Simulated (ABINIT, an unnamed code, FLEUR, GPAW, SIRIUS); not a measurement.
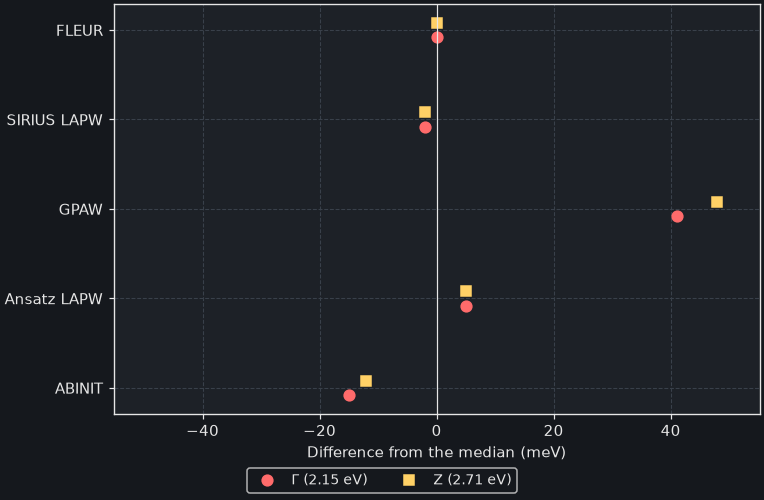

Lowest conduction level at each named k point, counted from the valence-band top at Z, for HgI₂, space group Cmc2_1 (No. 36), 6 atoms in the primitive cell; a = 4.40 Å, b = 4.40 Å, c = 13.94 Å, α = 90.00°, β = 90.00°, γ = 114.85°. Five programs ran PBEsol (no spin polarisation, no spin-orbit coupling) on the same cell and 7×7×2 k mesh. The plot shows each result less the median of the plane-wave and all-electron runs, which the legend gives. In reduced coordinates of the cell that was run, Z is (0, 0, 0.5). The smallest gap over all k points computed is less than these values: 2.10 eV in GPAW, from the valence top at Z to the conduction bottom at (0.429, −0.429, 0) in reduced coordinates.

Q: How well do the programs agree?

A: The plane-wave and all-electron programs (GPAW, unnamed-code LAPW, SIRIUS LAPW, FLEUR and ABINIT) agree within 60 meV at these points; their potentials differ as well, also in the shells treated as valence.

| program | kind | valence electrons | Γ (eV) | Z (eV) |
| --- | --- | --- | --- | --- |
| ABINIT | plane waves | 52 | 2.132 | 2.700 |
| unnamed-code LAPW | all-electron | – | 2.152 | 2.717 |
| GPAW | plane waves | 64 | 2.188 | 2.760 |
| SIRIUS LAPW | all-electron | – | 2.145 | 2.710 |
| FLEUR | all-electron | – | 2.147 | 2.712 |

Settings. JTH PAW PBE v2.0, 517 eV cutoff, Fermi-Dirac smearing of 0.05 eV (ABINIT). all-electron LAPW, Fermi-Dirac smearing of 0.05 eV (unnamed code). PAW data sets generated in the run's folder for this functional, 600 eV cutoff, Fermi-Dirac smearing of 0.05 eV (GPAW 26.7.0). all-electron FP-LAPW, Fermi-Dirac smearing of 0.05 eV (SIRIUS). all-electron, Fermi-Dirac smearing of 0.05 eV (FLEUR).

Spin-orbit coupling is left out, which matters for Hg and I. LDA, GGA and most meta-GGA functionals understate gaps. The usual form of HgI2 is red tetragonal. ABINIT: the PAW data sets were made with another functional.

Wall time with 6 atoms in the input: PBEsol single point in the unnamed code, 90 s on 4 threads. The hosts were shared, so the times are rough. The unnamed code was a development build.
